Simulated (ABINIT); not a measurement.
# The band structure of TiO₂

Anatase (TiO₂) (space group I4₁/amd, No. 141), a = 3.784 Å and c = 9.515 Å. These bands were computed with LDA in ABINIT (a plane-wave cutoff of 1034 eV). Dots are the computed points. Zero is the top of the valence band.

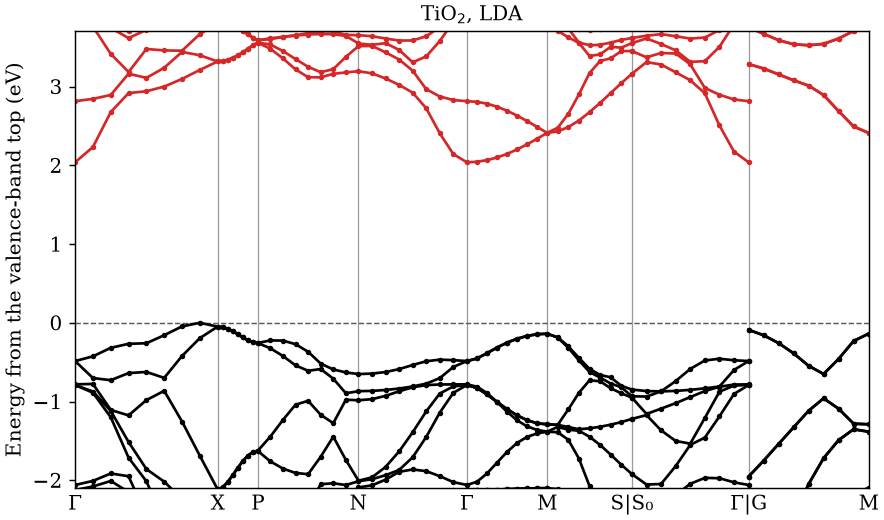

**Where on the path does the valence band peak?** Between X and Γ (about 13 % of the way from X).

**Where is the bottom of the conduction band?** At Γ.

**Is the gap on this path direct, and how large is it?** Indirect, 2.04 eV; the smallest vertical gap is 2.40 eV.

LDA as a rule gives too small a gap, so the measured one is probably larger.

Measured cost of this study's runs, whether or not they are used above (ABINIT, LDA, TiO2, 6 atoms, cutoff 38 Ha), all on 4 MPI ranks of Arm Neoverse V1, shared host:

| run | k-mesh | wall time |
| --- | --- | --- |
| SCF | 8×8×8 | 3.9 min |
| bands | – | 99 s |

Each time is that of one step. Some steps read the files of earlier runs, which need not all be listed here.
